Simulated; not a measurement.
# SiO₂: Seebeck coefficient of electrons by PBEsol and r²SCAN

SiO₂, trigonal, space group P3₁21 (No. 152), a = 4.950 Å and c = 5.442 Å. The same cell, computed in the unnamed code with PBEsol and r²SCAN; rigid bands, constant relaxation time.

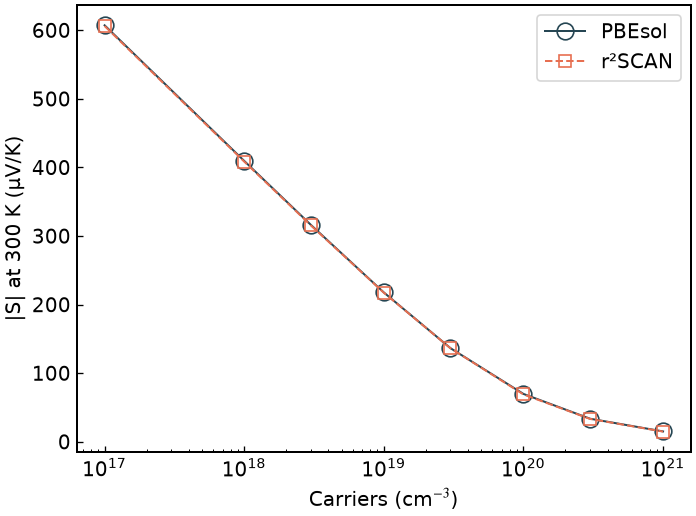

| functional | gap (eV) | |S| at 10²⁰ cm⁻³ (µV/K) |
| --- | --- | --- |
| PBEsol | 5.72 | 70 |
| r²SCAN | 6.49 | 69 |

The gap ranges from 5.72 to 6.49 eV, but |S| of electrons at 10²⁰ cm⁻³ differs by less than 1 µV/K: with one kind of carrier S depends on the shape of its own band edge, not on the gap. A crystal with so wide a gap can hardly be doped like this; the curves show what its bands alone would give.

Wall times in the study that this comes from, which may hold more runs than are used here (unnamed code, SiO2, 9 atoms, k-mesh 6×6×4, cutoff 600 eV), all on 4 threads of Arm Neoverse V2, shared host:

| run | level | dense mesh | runs | wall time |
| --- | --- | --- | --- | --- |
| SCF | PBEsol | – | 1 | 3 s |
| cell relaxation | PBEsol | – | 2 | 6.4 to 20 s each |
| SCF, dense-mesh levels and bands, from a saved state | PBEsol | 12×12×8 | 1 | 24 s |
| SCF and states at listed k-points, from a saved state | PBEsol | – | 3 | 5.2 to 24 s each |
| SCF | r2SCAN | – | 1 | 6 s |
| SCF, dense-mesh levels and bands, from a saved state | r2SCAN | 12×12×8 | 1 | 35 s |
| SCF and states at listed k-points, from a saved state | r2SCAN | – | 3 | 7.9 to 35 s each |

Each time is that of one step. Some steps read the files of earlier runs, which need not all be listed here.
